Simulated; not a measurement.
# C₆H₁₂S: one molecule under many settings

How do the results and run time of C₆H₁₂S respond when the settings are drawn wide?

Program: an electronic-structure code, Gaussian basis. Level of theory: the settings change from run to run. These are calculated values, not measurements.

## Step 1: The relaxed structure

The structure was relaxed beforehand with PBE0-D4 in a triple-zeta def2 set.

SMILES `SC1CCCCC1`, 19 atoms, charge 0, spin multiplicity 1.

Atoms are counted from 1 here; the program's logs count them from 0.

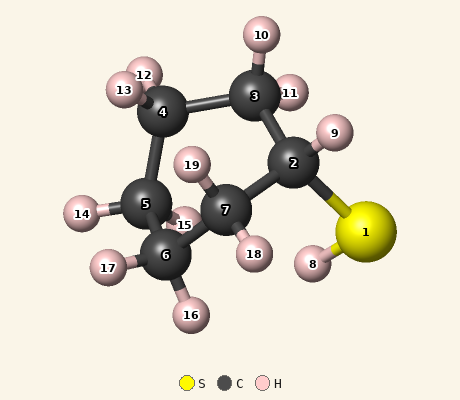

The structure; sulfur yellow, carbon dark grey, hydrogen pink; atoms are numbered from 1 in the order of the file.

Coordinates:

```xyz
19

S    -0.3164   -2.4270    0.8222
C     0.6354   -0.8707    0.8979
C     1.3624   -0.5164   -0.4158
C     0.7261    0.6676   -1.1443
C    -0.7917    0.6097   -1.0705
C    -1.2806    0.7106    0.3832
C    -0.2037    0.3012    1.3876
H    -1.1629   -2.0753   -0.1577
H     1.3757   -1.1188    1.6628
H     2.4094   -0.2871   -0.1948
H     1.3707   -1.3930   -1.0669
H     1.0625    0.6794   -2.1844
H     1.0705    1.6096   -0.7032
H    -1.2367    1.4037   -1.6752
H    -1.1274   -0.3313   -1.5208
H    -2.1693    0.0898    0.5228
H    -1.5912    1.7355    0.6038
H    -0.6537    0.0656    2.3540
H     0.4790    1.1428    1.5557
```

## Step 2: PBE-QIDH/6-31G

Options: charge -1, multiplicity 2.

in.yaml

```yaml
crystal:
  periodic: [false, false, false]
  atoms:
    - {symbol: S, position_ang: [-0.316399, -2.426957, 0.822231]}
    - {symbol: C, position_ang: [0.635376, -0.870723, 0.897850]}
    - {symbol: C, position_ang: [1.362422, -0.516357, -0.415796]}
    - {symbol: C, position_ang: [0.726111, 0.667582, -1.144349]}
    - {symbol: C, position_ang: [-0.791704, 0.609694, -1.070502]}
    - {symbol: C, position_ang: [-1.280628, 0.710581, 0.383157]}
    - {symbol: C, position_ang: [-0.203736, 0.301171, 1.387627]}
    - {symbol: H, position_ang: [-1.162887, -2.075268, -0.157696]}
    - {symbol: H, position_ang: [1.375674, -1.118760, 1.662820]}
    - {symbol: H, position_ang: [2.409406, -0.287146, -0.194819]}
    - {symbol: H, position_ang: [1.370699, -1.393049, -1.066922]}
    - {symbol: H, position_ang: [1.062506, 0.679390, -2.184353]}
    - {symbol: H, position_ang: [1.070456, 1.609611, -0.703150]}
    - {symbol: H, position_ang: [-1.236683, 1.403726, -1.675198]}
    - {symbol: H, position_ang: [-1.127383, -0.331298, -1.520811]}
    - {symbol: H, position_ang: [-2.169327, 0.089789, 0.522775]}
    - {symbol: H, position_ang: [-1.591170, 1.735528, 0.603840]}
    - {symbol: H, position_ang: [-0.653723, 0.065612, 2.354044]}
    - {symbol: H, position_ang: [0.478989, 1.142771, 1.555653]}
basis:
  gaussian: {orbitals: 6-31G}
total_charge: -1
magnetization: {spin_polarized: true, initial_magnetization: 1}
hamiltonian: {xc: {name: PBE-QIDH}}
output: {forces: true}
```

The run is started by

```sh
$ dft run in.yaml --threads 2 --pin off --events-out ev --progress --plain --max-ram 32768MiB --backend cpu
```

What it wrote, shortened:

```text
Functional definition: PBE-QIDH
  name "PBE-QIDH"
  cite "Brémond, Sancho-García, Pérez-Jiménez & Adamo, J. Chem. Phys. 141, 031101 (2014) doi:10.1063/1.4890314"
  cite "Perdew, Burke & Ernzerhof, Phys. Rev. Lett. 77, 3865 (1996) doi:10.1103/PhysRevLett.77.3865"
[...]
1286 factors; integrals over basis functions are off by at most 2.3e-4 eV
[...]
mean field -17219.35008619 eV, -632.7994439727 hartree, gradient 7.6e-6 eV, S^2 0.754342; 4 other end points of the search recorded, 0 dependent functions left out
11 core orbitals not correlated: weight in the atoms' cores, before any rotation towards them, 1.000 or more for the frozen orbitals, at most 0.000 for the correlated occupied ones
reference -17219.35009577 eV, -632.7994443249 hartree; 22, 21 occupied and 58, 59 virtual orbitals, 1286 factors
second order -19.10005080 eV of doubles, -0.00000000 eV of singles
[...]
Total energy: -17225.71677937 eV, -633.0334156317 hartree
Atom 0 at    -0.316399    -2.426957     0.822231 Å, force     1.455537    -4.655928     4.146754 eV/Å
Atom 1 at     0.635376    -0.870723     0.897850 Å, force     0.665697     1.585569    -0.492422 eV/Å
Atom 2 at     1.362422    -0.516357    -0.415796 Å, force     0.001879     0.312092     0.250663 eV/Å
Atom 3 at     0.726111     0.667582    -1.144349 Å, force     0.172809     0.164362    -0.028052 eV/Å
Atom 4 at    -0.791704     0.609694    -1.070502 Å, force    -0.092238     0.475335     0.008061 eV/Å
Atom 5 at    -1.280628     0.710581     0.383157 Å, force    -0.002774     0.201956    -0.087234 eV/Å
Atom 6 at    -0.203736     0.301171     1.387627 Å, force     0.237840     0.317882    -0.130510 eV/Å
Atom 7 at    -1.162887    -2.075268    -0.157696 Å, force    -2.072955     2.078160    -3.377569 eV/Å
Atom 8 at     1.375674    -1.118760     1.662820 Å, force    -0.095251    -0.072836    -0.038879 eV/Å
Atom 9 at     2.409406    -0.287146    -0.194819 Å, force     0.164119     0.074244     0.016202 eV/Å
Atom 10 at     1.370699    -1.393049    -1.066922 Å, force    -0.189424    -0.134026    -0.119891 eV/Å
Atom 11 at     1.062506     0.679390    -2.184353 Å, force    -0.007080     0.015137    -0.392357 eV/Å
Atom 12 at     1.070456     1.609611    -0.703150 Å, force     0.094754     0.045929     0.019886 eV/Å
Atom 13 at    -1.236683     1.403726    -1.675198 Å, force    -0.040258     0.406043    -0.139278 eV/Å
Atom 14 at    -1.127383    -0.331298    -1.520811 Å, force    -0.146788    -0.659954     0.213922 eV/Å
Atom 15 at    -2.169327     0.089789     0.522775 Å, force    -0.037885    -0.374113    -0.143593 eV/Å
Atom 16 at    -1.591170     1.735528     0.603840 Å, force     0.000388     0.280449    -0.021423 eV/Å
Atom 17 at    -0.653723     0.065612     2.354044 Å, force    -0.078884    -0.257656     0.228412 eV/Å
Atom 18 at     0.478989     1.142771     1.555653 Å, force    -0.029487     0.197354     0.087309 eV/Å
Dipole moment:     0.351452     1.142856    -0.210926 e Å
```

Wall time 17 s (2 threads of AMD EPYC 7R13, shared host); peak memory 0.42 GiB.

Largest force 6.402 eV/Å, ⟨S²⟩ 0.754.

## Step 3: r2SCAN50/cc-pVDZ

This run has a grid of angular degree 23, D3(BJ) with three-body dispersion, high accuracy.

Changes to in.yaml since step 2:

```diff
@@ -23,6 +23,4 @@
 basis:
-  gaussian: {orbitals: 6-31G}
-total_charge: -1
-magnetization: {spin_polarized: true, initial_magnetization: 1}
-hamiltonian: {xc: {name: PBE-QIDH}}
-output: {forces: true}
+  gaussian: {orbitals: cc-pVDZ, final_grid: {core_spheres: 8, valence_spheres: 7, degree: 23}}
+hamiltonian: {xc: {name: r2SCAN50}, dispersion: d3bjatm}
+accuracy: high
```

The command is unchanged.

What it wrote, shortened:

```text
Functional definition: r2SCAN50
  name "r2SCAN50"
  cite "Bursch, Neugebauer, Ehlert & Grimme, J. Chem. Phys. 156, 134105 (2022) doi:10.1063/5.0086040"
  cite "Furness, Kaplan, Ning, Perdew & Sun, J. Phys. Chem. Lett. 11, 8208 (2020) doi:10.1021/acs.jpclett.0c02405"
  cite "Furness, Kaplan, Ning, Perdew & Sun, J. Phys. Chem. Lett. 11, 9248 (2020) doi:10.1021/acs.jpclett.0c03077"
  parent r2scan
[...]
4112 factors; integrals over basis functions are off by at most 4.1e-9 eV
[...]
mean field -17248.36482040 eV, -633.8657157880 hartree, gradient 4.3e-8 eV, S^2 0.000000; 0 other end points of the search recorded, 0 dependent functions left out
reference -17248.36482064 eV, -633.8657157968 hartree; 32, 32 occupied and 130, 130 virtual orbitals, 4112 factors
Total energy: -17248.56463676 eV, -633.8730589039 hartree
```

Run time: 10 s. Hardware: 2 threads of AMD EPYC 7R13, shared host; peak memory 1 GiB.

## Step 4: r2SCAN0/aug-cc-pVDZ

Changes to in.yaml since step 3:

```diff
@@ -23,4 +23,4 @@
 basis:
-  gaussian: {orbitals: cc-pVDZ, final_grid: {core_spheres: 8, valence_spheres: 7, degree: 23}}
-hamiltonian: {xc: {name: r2SCAN50}, dispersion: d3bjatm}
-accuracy: high
+  gaussian: {orbitals: aug-cc-pVDZ}
+hamiltonian: {xc: {name: r2SCAN0}}
+output: {forces: true}
```

The run is started by

```sh
$ dft run in.yaml --threads 2 --pin off --events-out ev --progress --plain --max-ram 32768MiB --backend cuda --devices 0, --max-vram 18GiB
```

What it wrote, shortened:

```text
Functional definition: r2SCAN0
  name "r2SCAN0"
  cite "Bursch, Neugebauer, Ehlert & Grimme, J. Chem. Phys. 156, 134105 (2022) doi:10.1063/5.0086040"
  cite "Furness, Kaplan, Ning, Perdew & Sun, J. Phys. Chem. Lett. 11, 8208 (2020) doi:10.1021/acs.jpclett.0c02405"
  cite "Furness, Kaplan, Ning, Perdew & Sun, J. Phys. Chem. Lett. 11, 9248 (2020) doi:10.1021/acs.jpclett.0c03077"
  parent r2scan
[...]
2716 factors; integrals over basis functions are off by at most 9.2e-4 eV
[...]
mean field -17249.08347277 eV, -633.8921257757 hartree, gradient 5.9e-5 eV, S^2 0.000000; 0 other end points of the search recorded, 0 dependent functions left out
[...]
reference -17249.08350597 eV, -633.8921269956 hartree; 32, 32 occupied and 241, 241 virtual orbitals, 2716 factors
Total energy: -17249.08350597 eV, -633.8921269956 hartree
[...]
Atom 9 at     2.409406    -0.287146    -0.194819 Å, force     0.052376     0.017841     0.018403 eV/Å
Atom 10 at     1.370699    -1.393049    -1.066922 Å, force     0.000713    -0.036828    -0.042919 eV/Å
Atom 11 at     1.062506     0.679390    -2.184353 Å, force     0.012035    -0.006050    -0.054953 eV/Å
Atom 12 at     1.070456     1.609611    -0.703150 Å, force     0.011562     0.044935     0.028627 eV/Å
Atom 13 at    -1.236683     1.403726    -1.675198 Å, force    -0.017565     0.049188    -0.032845 eV/Å
Atom 14 at    -1.127383    -0.331298    -1.520811 Å, force    -0.007681    -0.056254    -0.024325 eV/Å
Atom 15 at    -2.169327     0.089789     0.522775 Å, force    -0.050266    -0.037473     0.010814 eV/Å
Atom 16 at    -1.591170     1.735528     0.603840 Å, force    -0.009464     0.056637     0.014973 eV/Å
Atom 17 at    -0.653723     0.065612     2.354044 Å, force    -0.023651    -0.017620     0.051662 eV/Å
Atom 18 at     0.478989     1.142771     1.555653 Å, force     0.043301     0.033882    -0.002200 eV/Å
Dipole moment:     0.081988     0.395557    -0.121997 e Å
```

Wall time 5.5 s (1 × H100 (card shared with other runs) with 2 threads of AMD EPYC 7R13, shared host); peak host memory 0.93 GiB.

Largest force 0.304 eV/Å, dipole 2.03 D.

## Step 5: B97/def2-mTZVPP

This run has charge -1, multiplicity 2, density fitting with def2-universal-jkfit, relativity set to none, high accuracy, the search for lower states set to full.

Changes to in.yaml since step 4:

```diff
@@ -23,4 +23,7 @@
 basis:
-  gaussian: {orbitals: aug-cc-pVDZ}
-hamiltonian: {xc: {name: r2SCAN0}}
-output: {forces: true}
+  gaussian: {orbitals: def2-mTZVPP, fitting: {mean_field: def2-universal-jkfit}}
+total_charge: -1
+magnetization: {spin_polarized: true, initial_magnetization: 1}
+hamiltonian: {xc: {name: B97}, pseudopotentials: {relativity: none}}
+accuracy: high
+scf: {lower_state_search: full}
```

The run is started by

```sh
$ dft run in.yaml --threads 2 --pin off --events-out ev --progress --plain --max-ram 32768MiB --backend cpu
```

What it wrote, shortened:

```text
Functional definition: B97
  name "B97"
  cite "Becke, J. Chem. Phys. 107, 8554 (1997) doi:10.1063/1.475007"
[...]
      + integral(e_c_pw_opposite_spin*poly(b97_u_opposite, cos0, cos1, cos2))
794 factors; integrals over basis functions are off by at most 2.9e-1 eV
[...]
mean field -17248.97624767 eV, -633.8881853259 hartree, gradient 3.5e-8 eV, S^2 0.751858; 14 other end points of the search recorded, 0 dependent functions left out
reference -17248.97625045 eV, -633.8881854279 hartree; 33, 32 occupied and 168, 169 virtual orbitals, 794 factors
Total energy: -17248.97625045 eV, -633.8881854279 hartree
```

It took 5 min on 2 threads of AMD EPYC 7R13, shared host; peak memory 1.6 GiB.

⟨S²⟩ 0.752.

## Step 6: B3LYP5/STO-3G

This run has high accuracy.

Changes to in.yaml since step 5:

```diff
@@ -23,7 +23,4 @@
 basis:
-  gaussian: {orbitals: def2-mTZVPP, fitting: {mean_field: def2-universal-jkfit}}
-total_charge: -1
-magnetization: {spin_polarized: true, initial_magnetization: 1}
-hamiltonian: {xc: {name: B97}, pseudopotentials: {relativity: none}}
+  gaussian: {orbitals: STO-3G}
+hamiltonian: {xc: {name: B3LYP5}}
 accuracy: high
-scf: {lower_state_search: full}
```

The command is unchanged.

What it wrote, shortened:

```text
Functional definition: B3LYP5
  name "B3LYP5"
  cite "Stephens, Devlin, Chabalowski & Frisch, J. Phys. Chem. 98, 11623 (1994) doi:10.1021/j100096a001"
  cite "Becke, Phys. Rev. A 38, 3098 (1988) doi:10.1103/PhysRevA.38.3098"
  cite "Lee, Yang & Parr, Phys. Rev. B 37, 785 (1988) doi:10.1103/PhysRevB.37.785"
  cite "Vosko, Wilk & Nusair, Can. J. Phys. 58, 1200 (1980) doi:10.1139/p80-159"
[...]
1231 factors; integrals over basis functions are off by at most 2.3e-9 eV
[...]
mean field -17050.79845737 eV, -626.6052858622 hartree, gradient 2.6e-8 eV, S^2 0.000000; 0 other end points of the search recorded, 0 dependent functions left out
reference -17050.79849810 eV, -626.6052873590 hartree; 32, 32 occupied and 19, 19 virtual orbitals, 1231 factors
Total energy: -17050.79849810 eV, -626.6052873590 hartree
```

Run time: 3.1 s. Hardware: 2 threads of AMD EPYC 7R13, shared host; peak memory 0.25 GiB.

(Part 1 of 2 ends here.)
